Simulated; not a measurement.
## Single-point calculation of W₁₈SiSe₃₆ (part 1 of 2)

- system: W₁₈SiSe₃₆ (defect cell, 55 atoms in the cell)
- method: DFT PBE, scalar-relativistic, plane waves, PAW, spin-polarised

The structure derives from an entry of the Crystallography Open Database.

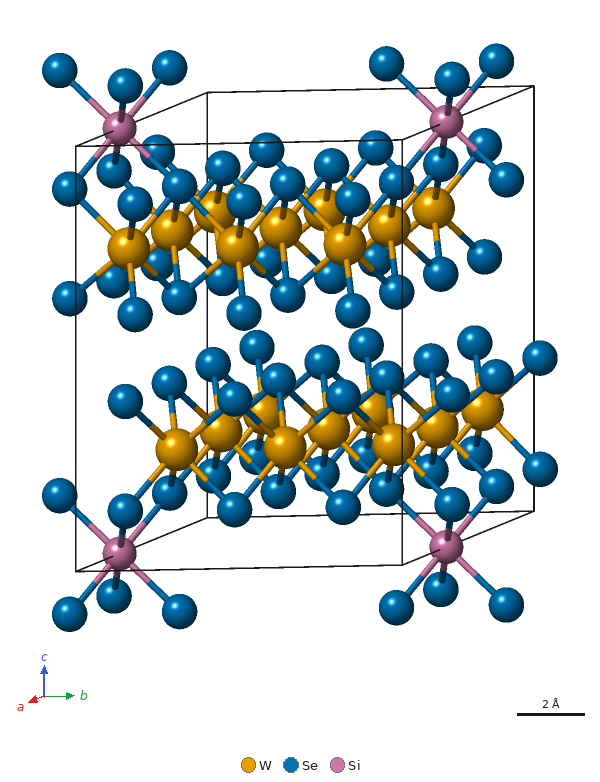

Fig. 1: The input geometry (ball-and-stick view of the cell of the calculation, seen slightly off an axis; bonded neighbours outside the cell are drawn too). Near neighbours in the crystal (not all of them lie inside the picture): W has 6 Se at 2.53 to 2.55 Å; Se has 3 W at 2.53 to 2.55 Å; Se has 1 Si at 2.50 to 2.55 Å and 3 W at 2.54 to 2.55 Å; Si has 6 Se at 2.50 to 2.55 Å.

## The input
```yaml
crystal:
  lattice:
    - [9.87, 0.0, 0.0]
    - [-4.935, 8.547671, 0.0]
    - [0.0, 0.0, 12.97]
  atoms:
    - { symbol: W, position: [0.1111024575, 0.219043997, 0.2561993292], spin: 0.01 }
    - { symbol: W, position: [0.1074462732, 0.5500600082, 0.2544936528] }
    - { symbol: W, position: [0.1077129461, 0.8855652605, 0.2543807849] }
    - { symbol: W, position: [0.4384668682, 0.2187741, 0.2562161173], spin: 0.01 }
    - { symbol: W, position: [0.4393352039, 0.5484669001, 0.2569629481], spin: 0.03 }
    - { symbol: W, position: [0.4403284722, 0.8815483791, 0.2556555125], spin: 0.01 }
    - { symbol: W, position: [0.7743798837, 0.2187560471, 0.255020028] }
    - { symbol: W, position: [0.7731689019, 0.5502970072, 0.2544638551] }
    - { symbol: W, position: [0.7715317479, 0.8812107541, 0.2556380999], spin: 0.01 }
    - { symbol: W, position: [0.2221348545, 0.1142131664, 0.7454755408] }
    - { symbol: W, position: [0.2228482373, 0.4496614637, 0.7453935831] }
    - { symbol: W, position: [0.2197506472, 0.7810975058, 0.7436647699], spin: 0.01 }
    - { symbol: W, position: [0.5587741662, 0.1181903118, 0.7441686371], spin: 0.01 }
    - { symbol: W, position: [0.5573815644, 0.4497911182, 0.7453643372] }
    - { symbol: W, position: [0.5557481598, 0.781260993, 0.7447874263] }
    - { symbol: W, position: [0.8901186665, 0.1184414278, 0.7441767389], spin: 0.01 }
    - { symbol: W, position: [0.8908742429, 0.4513351983, 0.7429291868], spin: 0.03 }
    - { symbol: W, position: [0.8920030802, 0.7808421179, 0.7436616635], spin: 0.01 }
    - { symbol: Se, position: [0.1126598093, 0.2272672136, 0.6154092782] }
    - { symbol: Se, position: [0.1123941929, 0.560393467, 0.6137159349] }
    - { symbol: Se, position: [0.1121484057, 0.8936697019, 0.6138236592] }
    - { symbol: Se, position: [0.4449460063, 0.2271836845, 0.6154900201] }
    - { symbol: Se, position: [0.4451309317, 0.5598013445, 0.6153313671] }
    - { symbol: Se, position: [0.444952537, 0.8936541401, 0.6155839261] }
    - { symbol: Se, position: [0.7794726339, 0.2284220137, 0.6134969986] }
    - { symbol: Se, position: [0.7785157195, 0.5603561597, 0.6136766824] }
    - { symbol: Se, position: [0.7792436708, 0.8935982903, 0.6157146381] }
    - { symbol: Se, position: [0.2188569427, 0.1072452461, 0.1244165191] }
    - { symbol: Se, position: [0.2192293862, 0.4396229912, 0.1246973333] }
    - { symbol: Se, position: [0.2182495453, 0.772760292, 0.1249540525] }
    - { symbol: Se, position: [0.5498256924, 0.1065327397, 0.1261404041] }
    - { symbol: Se, position: [0.5507498813, 0.439586872, 0.1247886162] }
    - { symbol: Se, position: [0.5502906931, 0.7702689451, 0.1251606457] }
    - { symbol: Se, position: [0.8870780273, 0.1065879312, 0.1263188045] }
    - { symbol: Se, position: [0.8852684931, 0.4401602914, 0.1244194202] }
    - { symbol: Se, position: [0.884778384, 0.7727156365, 0.1247066105] }
    - { symbol: Se, position: [0.1120895915, 0.2271529375, 0.8750430847] }
    - { symbol: Se, position: [0.1111499272, 0.560295638, 0.8750437461] }
    - { symbol: Se, position: [0.1115876884, 0.8925780366, 0.8754065115] }
    - { symbol: Se, position: [0.4454647221, 0.2270904861, 0.8748361861] }
    - { symbol: Se, position: [0.4450965191, 0.5596977242, 0.875351846] }
    - { symbol: Se, position: [0.4435041042, 0.893489316, 0.8737650715] }
    - { symbol: Se, position: [0.7799755714, 0.2294786756, 0.8746933303] }
    - { symbol: Se, position: [0.7796064451, 0.5602161599, 0.8750973638] }
    - { symbol: Se, position: [0.7804411453, 0.893354448, 0.8736026349] }
    - { symbol: Se, position: [0.2183154246, 0.1061451109, 0.3860580838] }
    - { symbol: Se, position: [0.2179928514, 0.4394820985, 0.3862369801] }
    - { symbol: Se, position: [0.2176015478, 0.7726400658, 0.3843906551] }
    - { symbol: Se, position: [0.5511596102, 0.1061761683, 0.3842019059] }
    - { symbol: Se, position: [0.5519087226, 0.4394865014, 0.3861638197] }
    - { symbol: Se, position: [0.5509086488, 0.7714074753, 0.3863208536] }
    - { symbol: Se, position: [0.8854711767, 0.1062172381, 0.3840313172] }
    - { symbol: Se, position: [0.8852114381, 0.4400803216, 0.3845639887] }
    - { symbol: Se, position: [0.8852704219, 0.7725768199, 0.3845017873] }
    - { symbol: Si, position: [0.6657324728, 5.61534e-05, 7.20402e-05], spin: 0.04 }
magnetization:
  spin_polarized: true
basis:
  ecutwfc: 420
  fft_grid_basis: typed
kpoints:
  mp_grid: { grid: [3, 3, 1] }
hamiltonian:
  xc: pbe
  pseudopotentials: { kind: paw }
scf:
  occupations: { method: gaussian, width: 0.05 }
  n_extra_bands: 20
output:
  forces: true
  stress: false
  eigenvalues: true
  bader: false
  write_density: false
  volumetric_format: npy
  populations: true
  band_densities:
    - { e_range: [-0.25, 0.25] }
    - { e_range: [-1.2, 0.0] }
    - { e_range: [0.0, 1.2] }
  dos:
    e_range: [-30, 8]
    de: 0.02
    method: { smearing: { sigma: 0.03, scheme: gaussian } }
    projected: { site_lists: { Se: [Se], Si: [Si], W: [W] } }
checkpoint:
  read: start.run
  write: ck
  compress: false
  write_wavefunctions: false
  write_every: 100000
```

Machine: 8 threads of Arm Neoverse N1, 98 GiB of memory available, shared host.

Launched with:
```bash
dft run input.yaml --threads 8 --pin off --max-ram 16384MiB --backend cpu --events-out ev --progress --plain --runs-dir out
```

## Output
```
Warning: the band count 436 (scf.n_extra_bands) hosts the net moment |M| = 0.1800 μB (N_el = 832) but caps the reachable moment at 2·n_bands − N_el = 40.0000 μB, below the 500 bands that the automatic rule leaves for it — a moment growing past the seed, or the majority channel's smearing tail, pins there with fewer empty majority states than that count leaves; raise or omit scf.n_extra_bands unless the cap is intended
Warning: checkpoint.read: spin seed differs: saved a7051bee6fbd…, current eb02c16bd211…; the loaded state replaces the seed-built initial guess (but the starting_ns of a DFT+U solve that opens without the state's occupation matrices), so the run may converge into the producing seed's basin, or, where the symmetry group that follows from this deck's starting moments and starting_ns does not hold the saved magnetisation, lose that magnetisation at its first build. Where atoms have moved since the state was saved, this difference can also decide whether moments are moved with them. A self-consistent run of this deck without the state starts from its starting moments and, under a DFT+U term, its starting_ns
scf.n_extra_bands = 20 over 416 filled bands (N_el = 832.0): the run solves 436 bands
Engine: dft, aarch64-unknown-linux-gnu
Pseudopotentials: kind: paw
Pseudopotential: W, paw, valence charge 14, recommended cutoff 420 eV (normal), W.paw
Pseudopotential: Se, paw, valence charge 16, recommended cutoff 420 eV (normal), Se.paw
Pseudopotential: Si, paw, valence charge 4, recommended cutoff 420 eV (normal), Si.paw
Functional definition: PBE
  parameter kappa = 0.804
  parameter beta = 0.06672455060314922
  exchange = pbe_x(kappa = kappa, mu = beta*pi^2/3)
  correlation = pbe_c(beta = beta)
Crystal: 55 atoms, lattice volume = 1094.221 Å³
Basis set: ecut = 420 eV, 21415 PW (Γ), exchange–correlation on 144×144×180 points (8 copies of the dense FFT grid, shifted against one another)
Bands: 436, of which v1, the nominal top of the filled ones, is band 416 counted from 1 (415 counted from 0)
Symmetry: 1 space group operations
Space group: P1 (ITA 1), of the structure as read, at distance tolerance 1.0e-4 Å
Magnetic group: BNS 1.1 (UNI 1), of the structure as read, at distance tolerance 1.0e-4 Å
k-points: 5 of 9 (time reversal used)
Non-local potential: W, projectors of the file, l = 0: 3, l = 1: 2, l = 2: 2, l = 3: 1
Non-local potential: Se, projectors of the file, l = 0: 2, l = 1: 2, l = 2: 3, l = 3: 1
Non-local potential: Si, projectors of the file, l = 0: 2, l = 1: 2, l = 2: 2
PAW form: soft (Blöchl's): semilocal exchange-correlation on the pseudo side does not see the compensation charge
PAW one-centre angular grid: W, 590 points (default); XC on 64 Gauss nodes
PAW one-centre angular grid: Se, 590 points (default); XC on 64 Gauss nodes
PAW one-centre angular grid: Si, 110 points (default); XC on 64 Gauss nodes
Initial density: read from a saved state, or passed on in memory by an earlier SCF of this step, an earlier step, the calling program or the single point that the run made first
Stability of the state it starts from, as read at its close in the collinear treatment: not read negative (Ritz values of 1 − χ₀K, real part plus size of imaginary part, from 0.096 to 0.11, by its mixing steps under no symmetry); its run was given moments
Starting moments: Σ|m| = 0.18 μB on 11 of 55 sites; this step starts from the density that it was given
Initial wavefunctions: pseudopotential atomic-orbital guess
Functional: x = pbe(κ = 0.804, μ = 0.2195149727645171), c = pbe(β = 0.06672455060314922)
iter 1 solved again at ethr=4.04e-8 eV; its pass at ethr=3.10e-3 eV (dr2=3.36e-4 eV) is discarded
SCF iter   1: F=—  HF=-384473.826581 eV  |F-HF|=—  |Δ(HF+E_count)|=         —  Δρ=6.48e-7 (↑6.48e-7 ↓6.05e-7)  dr2=5.70e-8  dr2_m=5.75e-10  M=0.354 μB ∫|m|=0.388 μB  β_m=0.30  ethr=4.04e-8  ⟨swp⟩=4.0  Hψ=28772  notcnv=0
preconditioner: auto → Kerker (q_TF=auto, 2.607 Å⁻¹)  [metal: Δε(μ)=0.012 eV  Ē_g=7.361 eV  σ=0.050 eV  W_gap=0.14  n_scr=316 (ndim 8)  ℏωp=20.3 eV  f_vac=0.040  D(μ)=29.57/eV (n_scr^D=212)]
spin=Collinear: Kerker preconditioning applied to the charge; magnetization (m = ρ↑ − ρ↓) channel mixes plain (no charge-response kernel on spin).
SCF iter   2: F=—  HF=-384473.825845 eV  |F-HF|=—  |Δ(HF+E_count)|=   7.35e-4  Δρ=3.63e-7 (↑3.63e-7 ↓3.55e-7)  dr2=2.54e-8  dr2_m=5.17e-10  M=0.354 μB ∫|m|=0.388 μB  β_m=0.42  ethr=6.86e-12  ⟨swp⟩=6.0  Hψ=20289  notcnv=0
SCF iter   3: F=-384473.825845 eV  HF=-384473.825845 eV  |F-HF|=9.90e-9  |Δ(HF+E_count)|=  7.57e-10  Δρ=2.86e-7 (↑2.86e-7 ↓2.75e-7)  dr2=1.52e-8  dr2_m=4.57e-10  M=0.354 μB ∫|m|=0.387 μB  ethr=3.06e-12  ⟨swp⟩=2.0  Hψ=9827  notcnv=0
SCF 1 converged in 3 iterations: F = -384473.825845 eV  dr2 = 1.52e-8
  greatest PAW one-centre occupation: 1.000 electrons in one spin orbital (limit 2), on the Se atom at site 42 (counted from 0), in its partial waves of l = 2
NSCF: frozen V_eff on 5 k-points
SCF converged after 3 iterations
Magnetization: 0.3543 μB (416.1771 up, 415.8229 down)
Absolute magnetization: 0.3885 μB (∫|ρ↑−ρ↓|, with the PAW one-centre terms)
Spin contamination: 0.0190 ħ² per cell (⟨S²⟩ above its minimum at these occupations)
Per-site moments (μB) at R_I (Å): [(0.013699667660813635, 1.0417055557938801), (0.0009648785432761087, 1.0469735387429802), (-5.3025978579919755e-5, 1.0461431744090672), (0.013622240970673766, 1.041737226639891), (0.031032668196805214, 1.0428229651578882), (0.005418718595332753, 1.0446035168538583), (0.004945483378943344, 1.0437113312775472), (0.0009714974411854162, 1.0470675078211058), (0.005548025727599529, 1.0441224957918935), (-2.9510776573071856e-5, 1.0459064573945713), (0.001004898066360326, 1.0467503593801868), (0.013467361514922732, 1.041791849546566), (0.005405411308717734, 1.0446535364174756), (0.000992967115830559, 1.0467616625710996), (0.0049184260227375836, 1.0437560104050658), (0.005596294809158931, 1.0442248128255176), (0.030966543846304057, 1.0428441052135426), (0.013782924868518691, 1.0417155332903365), (0.0007848670015047349, 1.0442248128255176), (0.0005622722659468027, 1.0430765502640766), (0.0009221182557358838, 1.0417155332903365), (0.0008011614485891518, 1.0446535364174756), (0.0004135732826186128, 1.0437560104050658), (3.7496629284206275e-5, 1.0474375659312334), (9.137311040443835e-5, 1.0459261285351655), (0.0005551966030152558, 1.0428441052135426), (3.7874826949538255e-5, 1.0477870501226583), (0.0006287451725574427, 1.0461431744090672), (0.001043850925624243, 1.0469735387429802), (0.0006256235020549012, 1.0473305395239536), (0.0010739538105188867, 1.0344631258062815), (0.0010395740767365743, 1.0470675078211058), (0.004303288193480719, 1.0468163594470485), (0.0010576636394436995, 1.0322756756067162), (0.00032853834026287096, 1.0476839930638269), (0.0006102010798578992, 1.047356539967971), (0.0006191320944999491, 1.0472126702260083), (0.001043366932765886, 1.0467503593801868), (0.0006358196328926333, 1.0459064573945713), (0.0006192507800485426, 1.047091805051097), (0.00032946161043723756, 1.0475847776799645), (0.001053666003483535, 1.0348696193170939), (0.004308196571262576, 1.0467972795670386), (0.001054873127149992, 1.0467616625710996), (0.0010799858284068792, 1.0332191622129536), (0.0009364672864020538, 1.0417055557938801), (0.0005649112781207486, 1.0428229651578882), (0.0008020034428212102, 1.0446035168538583), (3.4643684233939595e-5, 1.0474470807727638), (0.0005749000733747743, 1.0431249775967526), (8.605178111400974e-5, 1.0459288461340146), (3.163987049261651e-5, 1.0479286520649236), (0.00041004165883215966, 1.0437113312775472), (0.000773593036631018, 1.0441224957918935), (0.04162984218855476, 1.0322756756067162)]
Free energy (F): -384473.825845 eV
Harris-Foulkes:  -384473.825845 eV  (|F-HF|=9.90e-9)
Internal energy: -384473.788887 eV  (E = F + TS)
E sigma→0 (E₀):  -384473.807366 eV
Entropy (-TS):   -0.036958 eV (-0.672 meV/atom)
Fermi energy:    14.144197 eV
--- Per-component energies (eV) ---
  E_band       = -14944.630980
  E_kinetic    = 12459.598620
  E_local      = -101760.373695  (includes V_loc(G=0)·N_el)
  E_nonlocal   = -21386.935571
  E_hartree    = 49022.257073
  E_xc         = -8635.553111
  E_vxc        = -7913.026772  (∫ρ·V_xc dr)
  E_paw        = -223454.183731  (= ΣΔE_a)
  E_vpaw       = 5611.616031  (= ΣTr[D̂ρ^β])
  E_aug_tail   = -0.022509  (compensation charges beyond the density's cutoff)
  E_ewald      = -90718.575962
  E_smearing   = -0.036958  (= −TS)
  E_closure    = -0.000000  (closes the sum)
  Σ components = -384473.825845   (vs F -384473.825845, Δ=0.00e0)
--- Forces (eV/Å), atoms counted from 1 ---
  atom   1  W     -0.00319133     0.00125816    -0.00057232
  atom   2  W      0.00075900    -0.00532780    -0.00407131
  atom   3  W      0.01369574     0.00762303    -0.00136911
  atom   4  W     -0.01233745     0.01192836    -0.00230520
  atom   5  W      0.00245399    -0.00220138     0.00704794
  atom   6  W      0.01158843    -0.01352853     0.00553642
  atom   7  W      0.00948189    -0.00160403     0.00303549
  atom   8  W      0.00022782    -0.01048118    -0.00460390
  atom   9  W     -0.01160695     0.00248640     0.00455531
  atom  10  W      0.01133330    -0.00260604    -0.00638820
  atom  11  W      0.00431846     0.00026652    -0.00317596
  atom  12  W     -0.00921232    -0.00836833     0.00043859
  atom  13  W      0.00503623     0.03085701    -0.00349780
  atom  14  W      0.00110615     0.00215451    -0.00340427
  atom  15  W      0.00746943    -0.00876027     0.00786443
  atom  16  W     -0.00043926     0.01595577    -0.00107154
  atom  17  W      0.00053870    -0.00164089    -0.01722739
  atom  18  W     -0.00737911     0.00367518     0.00080499
  atom  19  Se     0.00191390    -0.00379344    -0.00232009
  atom  20  Se     0.00226112     0.00004243     0.00324002
  atom  21  Se    -0.00143913     0.00303242     0.00391740
  atom  22  Se    -0.00208960    -0.00371589     0.00153053
  atom  23  Se    -0.00105864    -0.00230053    -0.00051821
  atom  24  Se    -0.00219303    -0.00565574     0.00398827
  atom  25  Se    -0.00139655    -0.00402264     0.00319039
  atom  26  Se    -0.00390112    -0.00334647    -0.00274400
  atom  27  Se     0.00186064    -0.00392401     0.00516973
  atom  28  Se     0.00042345     0.00130532     0.00648427
  atom  29  Se    -0.00143811    -0.00106625     0.00628015
  atom  30  Se    -0.00623090    -0.00248187    -0.00065665
  atom  31  Se     0.01236835    -0.00944244    -0.01269653
  atom  32  Se     0.00203421    -0.00276353     0.00744245
  atom  33  Se    -0.00244868     0.00369493     0.00413391
  atom  34  Se    -0.00645664    -0.00784090    -0.00792671
  atom  35  Se    -0.00095703     0.00157628     0.00431356
  atom  36  Se     0.00414215    -0.00314856     0.00773654
  atom  37  Se    -0.00438243    -0.00111255    -0.00097935
  atom  38  Se     0.00433292     0.00354800     0.00342562
  atom  39  Se     0.00008954    -0.00090742     0.00076264
  atom  40  Se    -0.00033558    -0.00095610     0.00796242
  atom  41  Se    -0.00099761     0.00741634     0.00326497
  atom  42  Se     0.00338829    -0.00649692     0.00738723
  atom  43  Se    -0.00256191     0.00044930    -0.00822617
  atom  44  Se    -0.00414125     0.00248186     0.00464806
  atom  45  Se    -0.00139615    -0.00113225     0.00571538
  atom  46  Se    -0.00166882    -0.00379063    -0.00504366
  atom  47  Se    -0.00422948     0.00274432    -0.00183912
  atom  48  Se    -0.00234870     0.00407562    -0.00616448
  atom  49  Se    -0.00279527     0.00525872    -0.00059301
  atom  50  Se     0.00249795     0.00022143    -0.00590027
  atom  51  Se    -0.00226857     0.00428228    -0.00130313
  atom  52  Se     0.00086950     0.00321926    -0.00277879
  atom  53  Se    -0.00097353     0.00243216    -0.00520965
  atom  54  Se     0.00189338     0.00373372    -0.00086551
```

Time and hardware: the run behind this (55 atoms in its input, 3 SCF iterations) took 19 min (wall time) on 8 threads of Arm Neoverse N1. The machine was shared, and the program was a development build.
